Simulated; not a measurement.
Single-point calculation, with input and output: C₂H₇Sb

System: C₂H₇Sb.
Method: UKS B3LYP5/STO-3G.

The geometry comes from this level: PBE0-D4/def2-SVP. Figures and captions count atoms from 1; the log counts them from 0 in places.

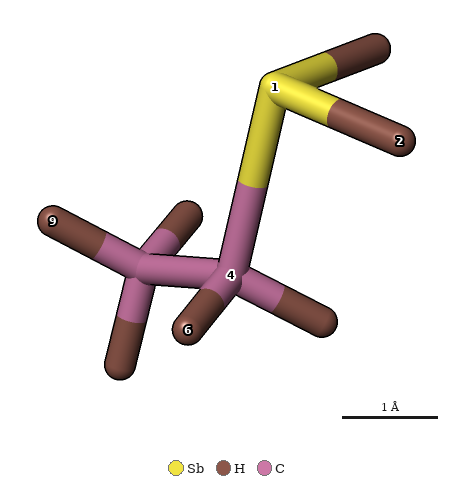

Fig. 1: The structure (stick view, seen at a tilt; atoms are numbered from 1 in the order of the input). Sticks mark near contacts. Bond lengths as drawn: C–C 1.52 Å, C–H 1.10 Å, C–Sb 2.19 Å and H–Sb 1.72 Å.

Results in brief:

| quantity | value |
| --- | --- |
| outcome | converged |
| total energy | −172319.8655 eV |
| SCF solution under orbital rotations | stable |
| largest force (length of the vector) | 1.721 eV/Å |
| dipole moment | 0.93 D |
| hardware | 2 threads of Arm Neoverse V1, 23 GiB of memory available, shared host |
| wall time | 1.9 s (CPU time 3.5 s) |
| peak memory | 0.16 GiB |

Input:
```yaml
crystal:
  periodic: [false, false, false]
  atoms:
    - {symbol: Sb, position_ang: [1.164060, 1.352611, 0.704543]}
    - {symbol: H, position_ang: [2.405179, 1.531939, -0.470677]}
    - {symbol: H, position_ang: [0.135276, 2.420921, -0.165266]}
    - {symbol: C, position_ang: [0.321154, -0.434069, -0.242546]}
    - {symbol: C, position_ang: [-1.064307, -0.768848, 0.282756]}
    - {symbol: H, position_ang: [1.031863, -1.250955, -0.040562]}
    - {symbol: H, position_ang: [0.314267, -0.267162, -1.329093]}
    - {symbol: H, position_ang: [-1.453884, -1.691390, -0.178790]}
    - {symbol: H, position_ang: [-1.065634, -0.926198, 1.373498]}
    - {symbol: H, position_ang: [-1.787973, 0.033151, 0.066136]}
basis:
  gaussian: {orbitals: STO-3G}
magnetization: {spin_polarized: true, initial_magnetization: 0}
hamiltonian: {xc: {name: B3LYP5}}
scf: {omitted_lower_state_checks: [starts]}
output: {forces: true}
```

Run as:
```bash
dft run in.yaml --threads 2 --pin off --events-out ev --progress --plain --max-ram 4352MiB
```

Output:
```
Functional definition: B3LYP5
  name "B3LYP5"
  cite "Stephens, Devlin, Chabalowski & Frisch, J. Phys. Chem. 98, 11623 (1994) doi:10.1021/j100096a001"
  cite "Becke, Phys. Rev. A 38, 3098 (1988) doi:10.1103/PhysRevA.38.3098"
  cite "Lee, Yang & Parr, Phys. Rev. B 37, 785 (1988) doi:10.1103/PhysRevB.37.785"
  cite "Vosko, Wilk & Nusair, Can. J. Phys. 58, 1200 (1980) doi:10.1139/p80-159"
  parameter a0 = 0.2
  parameter ax = 0.72
  parameter ac = 0.81
  exchange = (1 - a0 - ax)*slater_x + ax*b88_x + a0*exact_x
  correlation = (1 - ac)*vwn5_c + ac*lyp_c
these checks for a lower state are left out or cut short: starts
516 factors; integrals over basis functions are off by at most 5.1e-5 eV
mean field evaluation 1: about -172319.8970 eV, gradient 2.4e0 eV
mean field evaluation 2: about -172319.9392 eV, gradient 9.2e-1 eV
mean field evaluation 4: about -172319.8645 eV, gradient 3.0e-1 eV
mean field evaluation 8: about -172319.8653 eV, gradient 7.4e-4 eV
mean field -172319.86528804 eV, -6332.6382467355 hartree, gradient 3.1e-5 eV, S^2 0.000000; 0 other end points of the search recorded, 0 dependent functions left out
the calculation of the forces begins
reference -172319.86547900 eV, -6332.6382537534 hartree; 35, 35 occupied and 9, 9 virtual orbitals, 516 factors
Total energy: -172319.86547900 eV, -6332.6382537534 hartree
Atom 0 at     1.164060     1.352611     0.704543 Å, force     0.032135     0.564340    -1.201641 eV/Å
Atom 1 at     2.405179     1.531939    -0.470677 Å, force    -0.669576    -0.140226     0.615626 eV/Å
Atom 2 at     0.135276     2.420921    -0.165266 Å, force     0.544219    -0.586712     0.482124 eV/Å
Atom 3 at     0.321154    -0.434069    -0.242546 Å, force     1.487266     0.864725     0.034455 eV/Å
Atom 4 at    -1.064307    -0.768848     0.282756 Å, force    -1.126339    -0.445951     0.278093 eV/Å
Atom 5 at     1.031863    -1.250955    -0.040562 Å, force    -0.201260    -0.127220    -0.070603 eV/Å
Atom 6 at     0.314267    -0.267162    -1.329093 Å, force    -0.151388    -0.137180    -0.061252 eV/Å
Atom 7 at    -1.453884    -1.691390    -0.178790 Å, force    -0.013004    -0.025058    -0.032337 eV/Å
Atom 8 at    -1.065634    -0.926198     1.373498 Å, force     0.071672     0.012661    -0.022294 eV/Å
Atom 9 at    -1.787973     0.033151     0.066136 Å, force     0.026275     0.020620    -0.022172 eV/Å
Dipole moment:    -0.033205    -0.047323    -0.184982 e Å
Checks for a lower state left out: starts
```

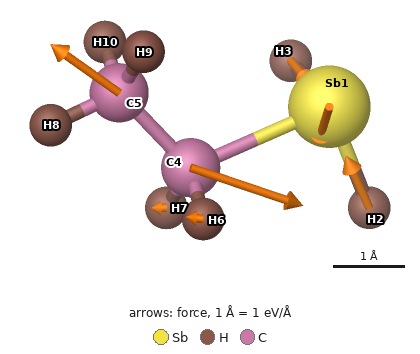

Fig. 2: Forces on the atoms as orange arrows (ball-and-stick view, seen at a tilt; atoms are numbered from 1 in the order of the input); the smallest are left out. The largest act on C4 (1.72 eV/Å); Sb1 (1.33 eV/Å); C5 (1.24 eV/Å); H3 (0.93 eV/Å), among others. The geometry is not a stationary point of this energy.

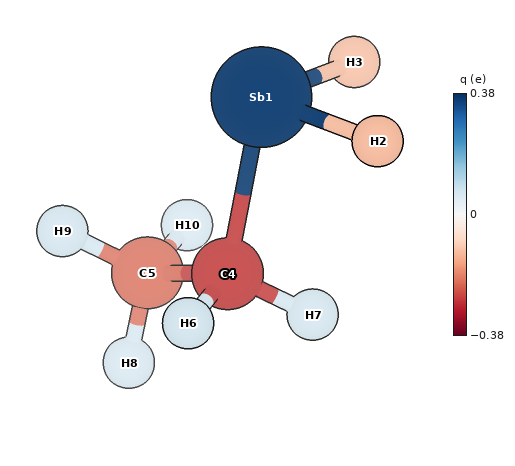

Fig. 3: Mulliken charges, as the colour of each atom (ball-and-stick view, seen at a tilt; atoms are numbered from 1 in the order of the input). By element: Sb +0.36, H −0.11 to +0.07 and C −0.27 to −0.22 e.
